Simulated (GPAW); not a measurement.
# CdHOF (model structure): what the settings do to the optical spectrum

Aim: to see which settings the spectrum of CdHOF (model structure) depends on, and what each costs. The cell was made here by substitution or stacking, whether or not such a phase is known. The cell given below was relaxed beforehand with the unnamed code.

Method: DFT, RPBE, plane-wave PAW (GPAW data sets), scalar-relativistic, RPA, optical limit, in GPAW 26.7.0.

## (1) Set-up

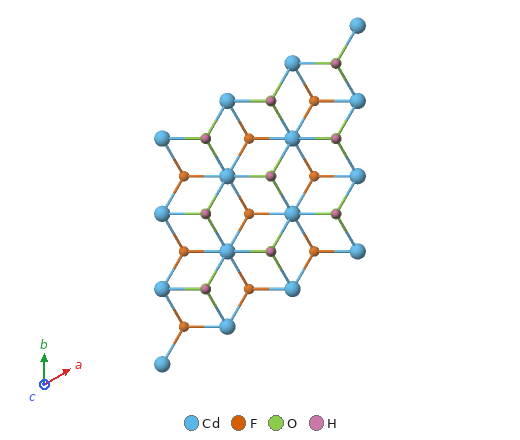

Start, viewed from above; cadmium blue, fluorine orange, oxygen green, hydrogen pink. 3×3×1 cells are drawn. Some periodic images of atoms are drawn too.

The cell holds 4 atoms: 1 Cd, 1 F, 1 O and 1 H. Its edges and angles: a = 3.623 Å, b = 3.623 Å, c = 19.445 Å, α = 90.0°, β = 90.0°, γ = 60.0°. All Cl replaced by F in a single layer of CdHClO. Vacuum lies along c.

As a file:

```xyz
4
Lattice="3.6226 0.0000 0.0000 1.8113 3.1373 0.0000 0.0000 0.0000 19.4446" Properties=species:S:1:pos:R:3
Cd    3.6226    0.0000    9.2065
F     1.8113    1.0458    8.1858
O     3.6226    2.0915   10.2904
H     3.6226    2.0915   11.2588
```

## (2) Bands for the response

At the fixed density, many empty bands are solved on the mesh of the response, since the spectrum sums over them.

This step: DFT, RPBE, plane-wave PAW (GPAW data sets), scalar-relativistic, bands at fixed density (GPAW 26.7.0).

The input, nscf.py:

```python
from ase.dft.bandgap import bandgap
from gpaw import GPAW, FermiDirac

calc = GPAW('gs.gpw').fixed_density(kpts={'size': (18, 18, 1), 'gamma': True}, nbands=35, convergence={'bands': 29},
                                    occupations=FermiDirac(0.001), txt='nscf.txt')
print('gap (eV)', bandgap(calc, output=None)[0])
print('direct gap (eV)', bandgap(calc, direct=True, output=None)[0])
calc.write('full.gpw', mode='all')
```

On the command line:

```bash
OMP_NUM_THREADS=1 python nscf.py
```

Numbers of over 12 decimals in the logs are rounded to 6 here.

Output:

```text
Diagonalizing LCAO Hamiltonian
Converting LCAO to pw mode
convergence criteria:
- Maximum integral of absolute [eigenst]ate change: 4e-08 eV^2 / valence electron
maximum number of iterations: 150

SCF iterations
|iter     |      energy | eigst |  dens |
|iter:   1||             | +2.82 |       |
|iter:   2||             | +1.55 |       |
|iter:   3||             | +0.36 |       |
[...]
|iter:   8||             | -5.70 |       |
|iter:   9||             | -6.66 |       |
|iter:  10||             | -7.48c|       |
SCF steps: 10
  __  _  _
 | _ |_)|_||  |
 |__||  | ||/\| - 26.7.0

Versions:
  Python: 3.12.14
  ASE:    3.29.0
  Numpy:  2.5.5
  Scipy:  1.18.1
  Libxc:  7.0.0

Input parameters:
  mode=PW(ecut=500.0),
  convergence={'bands': 29},
  gpts=array([ 20,  20, 105]),
  kpts=MonkhorstPack(size=(18, 18, 1), gamma=True),
  maxiter=150,
  nbands=35,
  occupations=Occupations(name='fermi-dirac', width=0.001, fixmagmom=False),
  parallel={},
  xc=XC(name='RPBE')

--- standard output ---
gap (eV) 2.800577
direct gap (eV) 2.800577
```

Run time: 3.5 min. Hardware: 1 thread of Arm Neoverse V2, shared host; peak memory 0.64 GiB.

Numbers from this step:

- gap on the k-mesh: 2.801 eV
- direct gap on the mesh: 2.801 eV

## (3) Dielectric function, RPA

Local fields let the induced charge screen the field inside the cell, which as a rule lowers ε, most along directions where the density is uneven.

This step: DFT, RPBE, plane-wave PAW (GPAW data sets), scalar-relativistic, RPA, optical limit (GPAW 26.7.0).

The input, df.py:

```python
from gpaw.response.df import DielectricFunction

df = DielectricFunction('full.gpw', frequencies={'type': 'nonlinear', 'domega0': 0.03, 'omega2': 8},
                        ecut=80,
                        eta=0.05,
                        nbands=29,
                        truncation='2D',
                        txt='df.txt')
for direction in ['x', 'z']:
    df.get_polarizability(xc='RPA', direction=direction, filename=f'df_{direction}.csv')
```

On the command line:

```bash
OMP_NUM_THREADS=1 python df.py
```

Output:

```text
Using integrator: PointIntegrator
NonLinearFrequencyDescriptor(from 0.000 to 38.307 eV, 429 points)
Nonperiodic BCs:  [False False  True]
Using integrator: PointIntegrator
NonLinearFrequencyDescriptor(from 0.000 to 38.307 eV, 429 points)
Nonperiodic BCs:  [False False  True]

Calculating chi0 body with:
    Ground state adapter containing:
    Number of spins: 1
    Number of kpoints: 324
    Number of irreducible kpoints: 91
    Number of completely occupied states: 13
    Number of partially occupied states: 13

    Linear response parametrization:
    q_c: [0.0, 0.0, 0.0]
[...]
Calculating chi0 optical extensions with:
    Ground state adapter containing:
    Number of spins: 1
    Number of kpoints: 324
    Number of irreducible kpoints: 91
    Number of completely occupied states: 13
    Number of partially occupied states: 13

    Linear response parametrization:
    Number of frequency points: 429
    Planewave cutoff: 80.0
    Number of bands: 29
    Number of planewaves: 371
    Broadening (eta): 0.05
Integrating chi0 head and wings.

Symmetries of q_c:
    Direct symmetries (Uq -> q): 2
    Indirect symmetries (TUq -> q): 2
In total 4 allowed symmetries.

91 groups of equivalent kpoints. 71.913580% reduction.

Integral kind: spectral function wings
```

Run time: 79 s. Hardware: 1 thread; peak memory 3 GiB.

Read-outs, printed or worked out from the files:

- static polarisability along x: 0.6012 Å

The absorbance of the free sheet, E ∥ x has structure finer than the step of the table below, so its rows give means over 0.5 eV, whole bins alone (the curve runs from 0 to 5.56 eV). Peaks (eV: height): 3.47: 0.927, 3.94: 1.03, 4.38: 2.31, 4.93: 2.91, 5.47: 2.43.

Sum at mesh points, not converged in k; values under the direct gap are tails of Lorentzian lines. The absorbance of the free sheet, E ∥ x by photon energy; means over each step:

| photon energy (eV) | absorbance of the free sheet, E ∥ x (%) |
| --- | --- |
| 0.5 | 3.1e-4 |
| 1.0 | 0.00127 |
| 1.5 | 0.00342 |
| 2.0 | 0.00871 |
| 2.5 | 0.0450 |
| 3.0 | 0.563 |
| 3.5 | 0.605 |
| 4.0 | 0.740 |
| 4.5 | 1.79 |
| 5.0 | 1.71 |

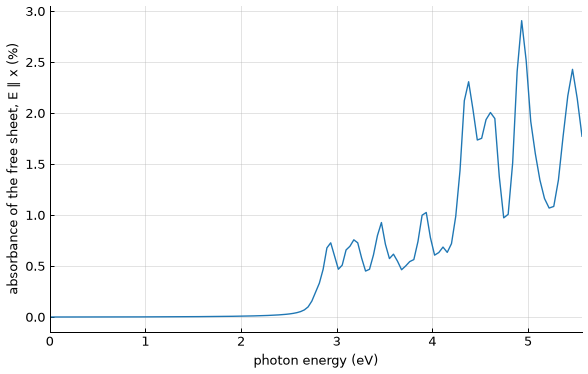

Absorbance of the free sheet, E ∥ x, plotted against photon energy.

## (4) Broadening, 0.3 eV

Only the lines' width or shape changes, not the transitions.

The input, df.py:

```python
from gpaw.response.df import DielectricFunction

df = DielectricFunction('full.gpw', frequencies={'type': 'nonlinear', 'domega0': 0.03, 'omega2': 8},
                        ecut=80,
                        eta=0.3,
                        nbands=29,
                        truncation='2D',
                        txt='df.txt')
for direction in ['x']:
    df.get_polarizability(xc='RPA', direction=direction, filename=f'df_{direction}.csv')
```

On the command line:

```bash
OMP_NUM_THREADS=1 python df.py
```

Output:

```text
Using integrator: PointIntegrator
NonLinearFrequencyDescriptor(from 0.000 to 38.307 eV, 429 points)
Nonperiodic BCs:  [False False  True]
Using integrator: PointIntegrator
NonLinearFrequencyDescriptor(from 0.000 to 38.307 eV, 429 points)
Nonperiodic BCs:  [False False  True]

Calculating chi0 body with:
    Ground state adapter containing:
    Number of spins: 1
    Number of kpoints: 324
    Number of irreducible kpoints: 91
    Number of completely occupied states: 13
    Number of partially occupied states: 13

    Linear response parametrization:
    q_c: [0.0, 0.0, 0.0]
[...]
Calculating chi0 optical extensions with:
    Ground state adapter containing:
    Number of spins: 1
    Number of kpoints: 324
    Number of irreducible kpoints: 91
    Number of completely occupied states: 13
    Number of partially occupied states: 13

    Linear response parametrization:
    Number of frequency points: 429
    Planewave cutoff: 80.0
    Number of bands: 29
    Number of planewaves: 371
    Broadening (eta): 0.3
Integrating chi0 head and wings.

Symmetries of q_c:
    Direct symmetries (Uq -> q): 2
    Indirect symmetries (TUq -> q): 2
In total 4 allowed symmetries.

91 groups of equivalent kpoints. 71.913580% reduction.

Integral kind: spectral function wings
```

Run time: 61 s. Hardware: 1 thread; peak memory 3 GiB.

This step gave:

```
static polarisability along x : 0.5997 Å
```

The absorbance of the free sheet has structure finer than the step of the table below, so its rows give means over 0.5 eV, whole bins alone (the curve runs from 0 to 5.56 eV). Peaks (eV: height): base run 3.47: 0.927, 3.94: 1.03, 4.38: 2.31, 4.93: 2.91, 5.47: 2.43.

The runs together. Absorbance of the free sheet against photon energy; means over each step:

| photon energy (eV) | base run (%) | broadening, 0.3 eV (%) |
| --- | --- | --- |
| 0.5 | 3.1e-4 | 0.00182 |
| 1.0 | 0.00127 | 0.00754 |
| 1.5 | 0.00342 | 0.0201 |
| 2.0 | 0.00871 | 0.0494 |
| 2.5 | 0.0450 | 0.151 |
| 3.0 | 0.563 | 0.438 |
| 3.5 | 0.605 | 0.631 |
| 4.0 | 0.740 | 0.891 |
| 4.5 | 1.79 | 1.42 |
| 5.0 | 1.71 | 1.60 |

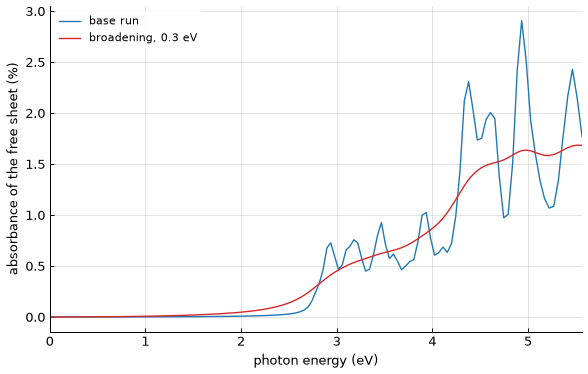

Absorbance of the free sheet, plotted against photon energy.

The static polarisability goes from 0.601 to 0.600 Å, at about the same cost with the bands' step included (this step alone took 61 s, against 79 s). The two runs hold different numbers of directions, so their times don't compare closely.

## (5) Scissors of 1 eV

The gap is opened by hand; the transitions move up and the static response falls.

Edit df.py of step 4 so:

```diff
@@ -4,5 +4,6 @@
                         ecut=80,
-                        eta=0.3,
+                        eta=0.05,
                         nbands=29,
                         truncation='2D',
+                        eshift=1,
                         txt='df.txt')
```

On the command line:

```bash
OMP_NUM_THREADS=1 python df.py
```

Output:

```text
Using integrator: PointIntegrator
NonLinearFrequencyDescriptor(from 0.000 to 38.307 eV, 429 points)
Nonperiodic BCs:  [False False  True]
Using integrator: PointIntegrator
NonLinearFrequencyDescriptor(from 0.000 to 38.307 eV, 429 points)
Nonperiodic BCs:  [False False  True]

Calculating chi0 body with:
    Ground state adapter containing:
    Number of spins: 1
    Number of kpoints: 324
    Number of irreducible kpoints: 91
    Number of completely occupied states: 13
    Number of partially occupied states: 13

    Linear response parametrization:
    q_c: [0.0, 0.0, 0.0]
[...]
Calculating chi0 optical extensions with:
    Ground state adapter containing:
    Number of spins: 1
    Number of kpoints: 324
    Number of irreducible kpoints: 91
    Number of completely occupied states: 13
    Number of partially occupied states: 13

    Linear response parametrization:
    Number of frequency points: 429
    Planewave cutoff: 80.0
    Number of bands: 29
    Number of planewaves: 371
    Broadening (eta): 0.05
Integrating chi0 head and wings.

Symmetries of q_c:
    Direct symmetries (Uq -> q): 2
    Indirect symmetries (TUq -> q): 2
In total 4 allowed symmetries.

91 groups of equivalent kpoints. 71.913580% reduction.

Integral kind: spectral function wings
```

Run time: 61 s. Hardware: 1 thread; peak memory 3 GiB.

Read-outs, printed or worked out from the files:

| Property | Result |
| --- | --- |
| static polarisability along x | 0.5254 Å |

The absorbance of the free sheet has structure finer than the step of the table below, so its rows give means over 0.25 eV, whole bins alone (the curve runs from 0 to 5.56 eV). Peaks (eV: height): base run 3.468: 0.927, 3.936: 1.03, 4.380: 2.31, 4.934: 2.91, 5.466: 2.43; scissors of 1 eV 4.200: 0.994, 4.470: 1.16, 4.934: 1.29, 5.367: 2.83.

The runs together. Table of absorbance of the free sheet by photon energy; means over each step:

| photon energy (eV) | base run (%) | scissors of 1 eV (%) |
| --- | --- | --- |
| 0.50 | 2.9e-4 | 1.6e-4 |
| 0.75 | 6.6e-4 | 3.6e-4 |
| 1.00 | 0.00124 | 6.6e-4 |
| 1.25 | 0.00209 | 0.00107 |
| 1.50 | 0.00334 | 0.00161 |
| 1.75 | 0.00524 | 0.00233 |
| 2.00 | 0.00838 | 0.00329 |
| 2.25 | 0.0145 | 0.00459 |
| 2.50 | 0.0318 | 0.00639 |
| 2.75 | 0.220 | 0.00908 |
| 3.00 | 0.601 | 0.0134 |
| 3.25 | 0.612 | 0.0217 |
| 3.50 | 0.700 | 0.0457 |
| 3.75 | 0.578 | 0.304 |
| 4.00 | 0.777 | 0.798 |
| 4.25 | 1.25 | 0.805 |
| 4.50 | 1.93 | 0.898 |
| 4.75 | 1.45 | 0.738 |
| 5.00 | 2.15 | 0.972 |
| 5.25 | 1.27 | 1.53 |

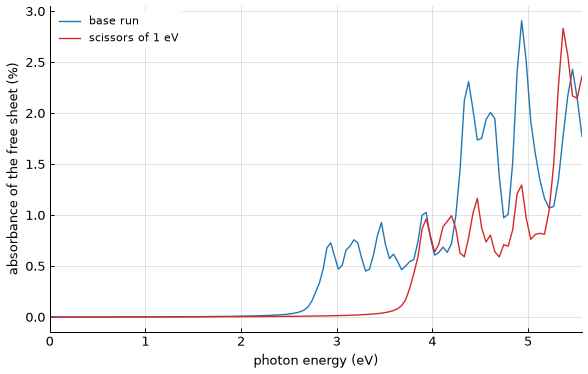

Absorbance of the free sheet against photon energy.

The static polarisability goes from 0.601 to 0.525 Å, at about the same cost with the bands' step included (this step alone took 61 s, against 79 s). The two runs hold different numbers of directions, so their times don't compare closely.

## (6) Local-field cutoff, 130 eV

Local fields come from the short-wavelength part of the response; the cutoff sets how many plane waves describe it.

The input, df.py:

```python
from gpaw.response.df import DielectricFunction

df = DielectricFunction('full.gpw', frequencies={'type': 'nonlinear', 'domega0': 0.03, 'omega2': 8},
                        ecut=130,
                        eta=0.05,
                        nbands=29,
                        truncation='2D',
                        txt='df.txt')
for direction in ['z']:
    df.get_polarizability(xc='RPA', direction=direction, filename=f'df_{direction}.csv')
```

On the command line:

```bash
OMP_NUM_THREADS=1 python df.py
```

Output:

```text
Using integrator: PointIntegrator
NonLinearFrequencyDescriptor(from 0.000 to 38.307 eV, 429 points)
Nonperiodic BCs:  [False False  True]
Using integrator: PointIntegrator
NonLinearFrequencyDescriptor(from 0.000 to 38.307 eV, 429 points)
Nonperiodic BCs:  [False False  True]

Calculating chi0 body with:
    Ground state adapter containing:
    Number of spins: 1
    Number of kpoints: 324
    Number of irreducible kpoints: 91
    Number of completely occupied states: 13
    Number of partially occupied states: 13

    Linear response parametrization:
    q_c: [0.0, 0.0, 0.0]
[...]
Calculating chi0 optical extensions with:
    Ground state adapter containing:
    Number of spins: 1
    Number of kpoints: 324
    Number of irreducible kpoints: 91
    Number of completely occupied states: 13
    Number of partially occupied states: 13

    Linear response parametrization:
    Number of frequency points: 429
    Planewave cutoff: 130.0
    Number of bands: 29
    Number of planewaves: 751
    Broadening (eta): 0.05
Integrating chi0 head and wings.

Symmetries of q_c:
    Direct symmetries (Uq -> q): 2
    Indirect symmetries (TUq -> q): 2
In total 4 allowed symmetries.

91 groups of equivalent kpoints. 71.913580% reduction.

Integral kind: spectral function wings
```

Wall time 3.8 min (1 thread); peak memory 11 GiB.

The Im polarisability per area has structure finer than the step of the table below, so its rows give means over 0.25 eV, whole bins alone (the curve runs from 0 to 5.56 eV). Peaks (eV: height): base run 4.654: 0.0257, 5.029: 0.0357, 5.367: 0.0449; local-field cutoff, 130 eV 4.654: 0.0244, 5.029: 0.0346, 5.367: 0.0436.

The runs together. Table of Im polarisability per area by photon energy; means over each step:

| photon energy (eV) | base run (Å) | local-field cutoff, 130 eV (Å) |
| --- | --- | --- |
| 0.25 | 2.9e-5 | 2.9e-5 |
| 0.50 | 5.8e-5 | 5.7e-5 |
| 0.75 | 8.7e-5 | 8.6e-5 |
| 1.00 | 1.2e-4 | 1.2e-4 |
| 1.25 | 1.5e-4 | 1.5e-4 |
| 1.50 | 1.8e-4 | 1.8e-4 |
| 1.75 | 2.2e-4 | 2.2e-4 |
| 2.00 | 2.6e-4 | 2.6e-4 |
| 2.25 | 3.0e-4 | 3.0e-4 |
| 2.50 | 3.5e-4 | 3.5e-4 |
| 2.75 | 4.1e-4 | 4.1e-4 |
| 3.00 | 4.9e-4 | 4.8e-4 |
| 3.25 | 5.9e-4 | 5.8e-4 |
| 3.50 | 7.1e-4 | 6.9e-4 |
| 3.75 | 8.9e-4 | 8.7e-4 |
| 4.00 | 0.00126 | 0.00122 |
| 4.25 | 0.00288 | 0.00275 |
| 4.50 | 0.0105 | 0.00989 |
| 4.75 | 0.0195 | 0.0186 |
| 5.00 | 0.0310 | 0.0300 |
| 5.25 | 0.0282 | 0.0273 |

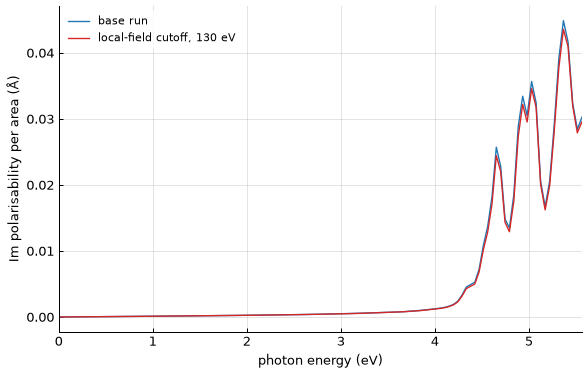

Im polarisability per area against photon energy.

## (7) Tetrahedron sum

Another way to do the sum over the zone.

The input, df.py:

```python
from gpaw.response.df import DielectricFunction

df = DielectricFunction('full.gpw', frequencies={'type': 'nonlinear', 'domega0': 0.03, 'omega2': 8},
                        ecut=80,
                        eta=0.05,
                        nbands=29,
                        truncation='2D',
                        integrationmode='tetrahedron integration',
                        txt='df.txt')
for direction in ['x']:
    df.get_polarizability(xc='RPA', direction=direction, filename=f'df_{direction}.csv')
```

On the command line:

```bash
OMP_NUM_THREADS=1 python df.py
```

Output:

```text
Using integrator: TetrahedronIntegrator
NonLinearFrequencyDescriptor(from 0.000 to 38.307 eV, 429 points)
Nonperiodic BCs:  [False False  True]
Using integrator: TetrahedronIntegrator
NonLinearFrequencyDescriptor(from 0.000 to 38.307 eV, 429 points)
Nonperiodic BCs:  [False False  True]

Calculating chi0 body with:
    Ground state adapter containing:
    Number of spins: 1
    Number of kpoints: 324
    Number of irreducible kpoints: 91
    Number of completely occupied states: 13
    Number of partially occupied states: 13

    Linear response parametrization:
[...]
91 groups of equivalent kpoints. 71.913580% reduction.

Calculating chi0 optical extensions with:
    Ground state adapter containing:
    Number of spins: 1
    Number of kpoints: 324
    Number of irreducible kpoints: 91
    Number of completely occupied states: 13
    Number of partially occupied states: 13

    Linear response parametrization:
    Number of frequency points: 429
    Planewave cutoff: 80.0
    Number of bands: 29
    Number of planewaves: 371
    Broadening (eta): 0.05
Integrating chi0 head and wings.

Symmetries of q_c:
    Direct symmetries (Uq -> q): 2
    Indirect symmetries (TUq -> q): 2
In total 4 allowed symmetries.

91 groups of equivalent kpoints. 71.913580% reduction.
```

It took 99 s on 1 thread; peak memory 3 GiB.

Numbers from this step:

```
static polarisability along x : 0.5220 Å
```

The tetrahedron sum gives smoother curves; where it departs from the point sum, at least one of the two isn't converged on this mesh.

The absorbance of the free sheet has structure finer than the step of the table below, so its rows give means over 0.5 eV, whole bins alone (the curve runs from 0 to 5.56 eV). Peaks (eV: height): base run 3.47: 0.927, 3.94: 1.03, 4.38: 2.31, 4.93: 2.91, 5.47: 2.43.

The runs together. Absorbance of the free sheet against photon energy; means over each step:

| photon energy (eV) | base run (%) | tetrahedron sum (%) |
| --- | --- | --- |
| 0.5 | 3.1e-4 | 2.1e-4 |
| 1.0 | 0.00127 | 8.4e-4 |
| 1.5 | 0.00342 | 0.00213 |
| 2.0 | 0.00871 | 0.00479 |
| 2.5 | 0.0450 | 0.0126 |
| 3.0 | 0.563 | 0.174 |
| 3.5 | 0.605 | 0.458 |
| 4.0 | 0.740 | 0.555 |
| 4.5 | 1.79 | 1.02 |
| 5.0 | 1.71 | 1.44 |

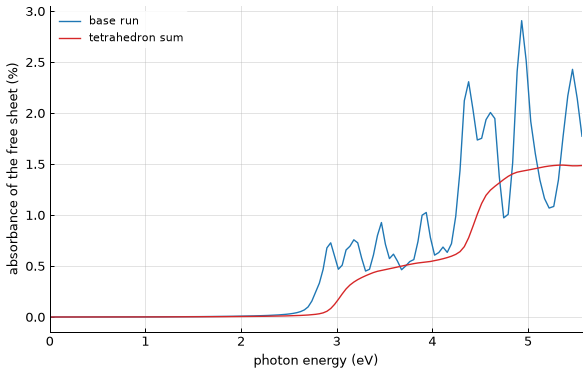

Absorbance of the free sheet against photon energy.

The static polarisability goes from 0.601 to 0.522 Å, at about the same cost with the bands' step included (this step alone took 99 s, against 79 s). The two runs hold different numbers of directions, so their times don't compare closely.

## (8) Cost and result

Missteps, static runs and runs along another axis are left out of this table.

Times include the step that made the bands; memory is that of the last step alone.

Times are for 1 thread of Arm Neoverse V2, shared host. The runs compared:

| no. | run | static polarisability along x (Å) | time | memory (GiB) |
| --- | --- | --- | --- | --- |
| 1 | dielectric function, RPA | 0.6012 | 4.8 min | 3.0 |
| 2 | broadening, 0.3 eV | 0.5997 | 4.5 min | 3.0 |
| 3 | scissors of 1 eV | 0.5254 | 4.5 min | 3 |
| 4 | tetrahedron sum | 0.5220 | 5.1 min | 3 |

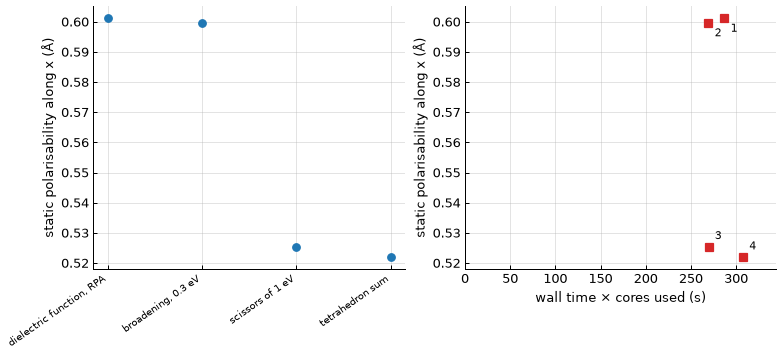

The series as plots; the last panel sets the first result against cost, with the runs numbered as in the table.

## (9) Summary of results

```yaml
static_polarisability_along_x: 0.601 Å
```

In words: The static polarisability moves most in “tetrahedron sum” (-13 %) and “scissors of 1 eV” (-13 %). It changes by under 1 % in “broadening, 0.3 eV”. On the mesh the gap is 2.80 eV and the least direct gap 2.80 eV. Across the runs of step 8 the static polarisability along x runs from 0.522 Å (tetrahedron sum) to 0.601 Å (dielectric function, RPA). Excitons and phonon-assisted transitions are missing; RPBE gaps are as a rule too small, which pulls the onset down and the polarisability up. The curves end at 6 eV, about where the summed bands run out. GPAW gives the polarisability directly, with the Coulomb interaction cut off across the sheet. In this version of GPAW the matrix elements of the optical limit are incomplete, which can lower ε − 1 by up to a tenth where first-row anions or d states rule, and shift it by more in d metals. In the base run the sum runs over mesh points 0.11 Å⁻¹ apart with no interpolation, so peaks are partly noise of the mesh and static values carry its error. Besides steps told in other documents, this task had 1 run with a known fault of program or setting; those not told in a step above aren't shown.

[Machine, clock and banner lines and Python warnings are left out of the logs.]

[Logs are printed without paths, hosts, clocks, repeated set-up lines and the standing remarks that a program may print on its own settings, such as how far it seeks lower states.]

[Hosts, paths, dates, database ids (printed as entryN), source tags and the programs' standing remarks are cut or masked in the printed files.]
